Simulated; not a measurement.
**ScCd (Pm-3m): cell relaxations under several functionals, by script**

The task is cell relaxations under several functionals, for ScCd (Pm-3m).

All numbers are computed with the Python package of the program. The levels of theory stand in the script.

**1. Starting point**

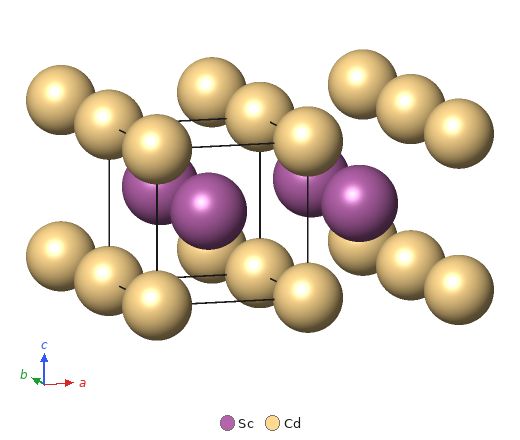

The starting structure, viewed slightly off an axis; scandium pink, cadmium orange. 2×2×1 cells are drawn. Atoms on cell faces are repeated.

sccd.extxyz, read by the script:

```xyz
2
Lattice="3.52625559 0.0 0.0 0.0 3.52625559 0.0 0.0 0.0 3.52625559" Properties=species:S:1:pos:R:3 pbc="T T T"
Sc    1.76312779    1.76312779    1.76312779
Cd    0.00000000    0.00000000    0.00000000
```

**2. The script**

lattice.py reads:

```python
# -*- coding: utf-8 -*-
"""Relaxed cell of ScCd under several functionals."""

import dft as az
import numpy as np

def edges_and_angles(cell):
    cell = np.asarray(cell)
    a, b, c = np.linalg.norm(cell, axis=1)
    cosines = cell[1] @ cell[2] / (b * c), cell[0] @ cell[2] / (a * c), cell[0] @ cell[1] / (a * b)
    return (a, b, c, *np.degrees(np.arccos(cosines)))

structure = az.Crystal.from_extxyz("sccd.extxyz")

setup = (
    structure.calculation()
    .occupations("Marzari-Vanderbilt", width=0.05)
    .kpoints(length=20)
    .relax(cell=True, force_tolerance=0.01, max_steps=100)
)

levels = [("blyp", "d3bj"), ("pbesol", "none"), ("pbesol", "d3bj")]
print("level            a       b       c    alpha   beta  gamma  V/atom  steps")
for name, dispersion in levels:
    seen = []
    run = setup.functional(name, dispersion=dispersion).session().plan()
    outcome = run.execute(on_event=lambda e: seen.append(e) if e["event"] == "relax_step" else None)
    cell = outcome.lattice.cell_ang
    label = name if dispersion == "none" else f"{name}+{dispersion}"
    print("{:13s} {:7.4f} {:7.4f} {:7.4f} {:6.2f} {:6.2f} {:6.2f}".format(label, *edges_and_angles(cell)), f"{abs(np.linalg.det(cell)) / len(outcome.lattice.sites):7.3f} {len(seen):5d}")
```

**3. What the engine is handed**

The engine receives this input (first run):

```yaml
crystal:
  lattice:
    - [3.52625559, 0.0, 0.0]
    - [0.0, 3.52625559, 0.0]
    - [0.0, 0.0, 3.52625559]
  atoms:
    - { symbol: Sc, position: [0.49999999858206534, 0.49999999858206534, 0.49999999858206534] }
    - { symbol: Cd, position: [0.0, 0.0, 0.0] }
kpoints:
  mp_grid:
    grid: [6, 6, 6]
hamiltonian:
  xc: blyp
  dispersion: d3bj
scf:
  occupations:
    method: cold
    width: 0.05
relax:
  f_tol: 0.01
  max_steps: 100
  cell: {}
```

**4. The run**

Started as:

```
> python lattice.py
```

Log:

```text
level            a       b       c    alpha   beta  gamma  V/atom  steps
DeckWarning: basis.ecutwfc = 420 eV, auto-derived from the records' recommended cutoffs: set by Sc (normal level)
blyp+d3bj      3.4574  3.4574  3.4574  90.00  90.00  90.00  20.664     5
pbesol         3.4846  3.4846  3.4846  90.00  90.00  90.00  21.156     5
pbesol+d3bj    3.4326  3.4326  3.4326  90.00  90.00  90.00  20.223     6
```

(Warnings from the package without file and line.)

Wall time 23 s (1 thread of Arm Neoverse N1, shared host); peak memory 0.41 GiB.

**5. Inputs of later runs**

The engine's inputs for the other runs:

Run 2, against run 1:

```diff
@@ -13,2 +13,2 @@
-  xc: blyp
-  dispersion: d3bj
+  xc: pbesol
+  dispersion: none
```

Run 3, against run 1:

```diff
@@ -13 +13 @@
-  xc: blyp
+  xc: pbesol
```

Lines on the test bed's own set-up are left out of the output.

A comment line of the script is reworded here; the code is as run.

**6. What each run gave**

One row for each of the 3 runs:

```tsv
run	functional	dispersion	energy (eV/atom)	final volume (Å³/atom)	SCF cycles in all	CPU time (s)
1	blyp	d3bj	-5207.2266	20.66	29	6.9
2	pbesol	none	-5148.0526	21.16	26	6.3
3	pbesol	d3bj	-5148.5070	20.22	32	7.7
```

Energies are free energies F = E - TS of the smeared occupations. Totals hang on method, basis and potentials, so only like runs compare.

**7. How the relaxation of run 1 went**

Relaxation path:

| step | energy from step 1 (eV/cell) | largest force component (eV/Å) | pressure (GPa) | volume (Å³) |
| --- | --- | --- | --- | --- |
| 1 | 0.0000 | 0.0000 | -4.07 | 43.85 |
| 2 | -0.0239 | 0.0000 | 2.74 | 40.01 |
| 3 | -0.0343 | 0.0000 | -0.27 | 41.47 |
| 4 | -0.0344 | 0.0000 | -0.01 | 41.33 |
| 5 | -0.0338 | 0.0000 | 0.00 | 41.33 |

Step 1 is the start. Step 5 repeats the geometry before it on a plane-wave basis chosen anew for that cell, so its energy need not be comparable with the rows above.

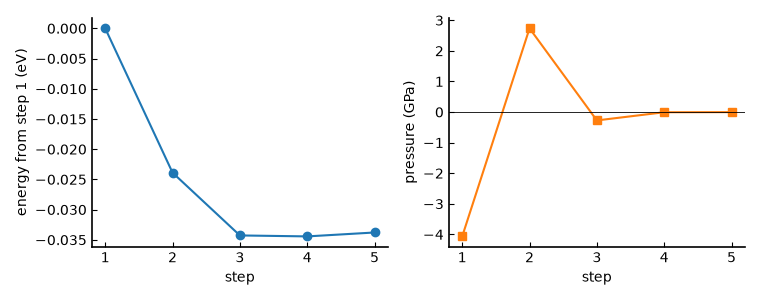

Energy and pressure along the relaxation.

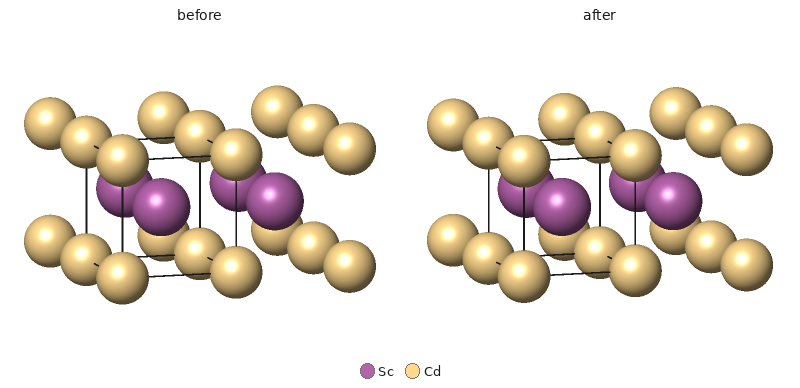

The structure before (left) and after (right) the relaxation, drawn at the same scale. The change is too small to see at this scale.

|  | before | after | change |
| --- | --- | --- | --- |
| a (Å) | 3.526 | 3.457 | -2.0 % |
| b (Å) | 3.526 | 3.457 | -2.0 % |
| c (Å) | 3.526 | 3.457 | -2.0 % |
| volume (Å³/atom) | 21.92 | 20.66 | -5.7 % |
| shortest distance (Å) | 3.054 | 2.994 | -2.0 % |
| space group (0.01 Å) | Pm-3m | Pm-3m | same |

Forces and stress were held to the start's 48 operations: a distortion of lower symmetry was not tested.

**8. Path of the relaxation of run 3**

Step by step:

| step | energy from step 1 (eV/cell) | largest force component (eV/Å) | pressure (GPa) | volume (Å³) |
| --- | --- | --- | --- | --- |
| 1 | 0.0000 | 0.0000 | -5.77 | 43.85 |
| 2 | -0.0387 | 0.0000 | 4.80 | 38.47 |
| 3 | -0.0660 | 0.0000 | -0.61 | 40.74 |
| 4 | -0.0666 | 0.0000 | -0.05 | 40.47 |
| 5 | -0.0666 | 0.0000 | 0.00 | 40.45 |
| 6 | -0.0660 | 0.0000 | 0.00 | 40.45 |

Step 1 is the start. Step 6 repeats the geometry before it on a plane-wave basis chosen anew for that cell, so its energy need not be comparable with the rows above.

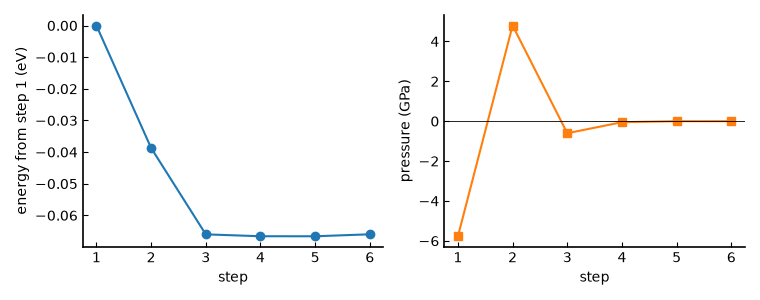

Energy and pressure along the relaxation.

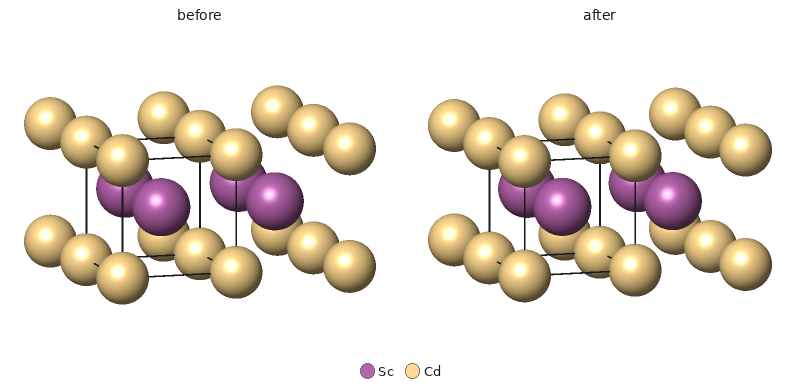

The structure before (left) and after (right) the relaxation, drawn at the same scale.

|  | before | after | change |
| --- | --- | --- | --- |
| a (Å) | 3.526 | 3.433 | -2.7 % |
| b (Å) | 3.526 | 3.433 | -2.7 % |
| c (Å) | 3.526 | 3.433 | -2.7 % |
| volume (Å³/atom) | 21.92 | 20.22 | -7.8 % |
| shortest distance (Å) | 3.054 | 2.973 | -2.7 % |
| space group (0.01 Å) | Pm-3m | Pm-3m | same |

Forces and stress were held to the start's 48 operations: a distortion of lower symmetry was not tested.

**9. Results**

| quantity | value |
| --- | --- |
| runs compared | 3 |
| relaxed volume | 20.22 (pbesol d3bj) to 21.16 Å³/atom (pbesol) |

**Reading.** From smallest to largest: PBEsol+D3BJ (20.22 Å³ an atom, -7.8 % against the start), BLYP+D3BJ (20.66 Å³ an atom, -5.7 % against the start) and PBEsol (21.16 Å³ an atom, -3.5 % against the start). The spread is 4.6 % in volume. In run 1, the volume shrank by 5.7 % over 3 moves, and the space group stayed Pm-3m. In run 3, the volume shrank by 7.8 % over 4 moves, and the space group stayed Pm-3m. Reading the output:
- Forces vanish by symmetry, so the ions can't move, and the end may be a saddle.
- BLYP and dispersion corrections can be off by several per cent in the lattices of metals, and by several GPa in the pressure at a fixed cell.
- The mesh is modest for a metal, so energies can be off by several to tens of meV an atom and pressures by half a GPa or more; differences at equal mesh fare better.
- This cell is a computed structure, which may not be the phase found in nature.
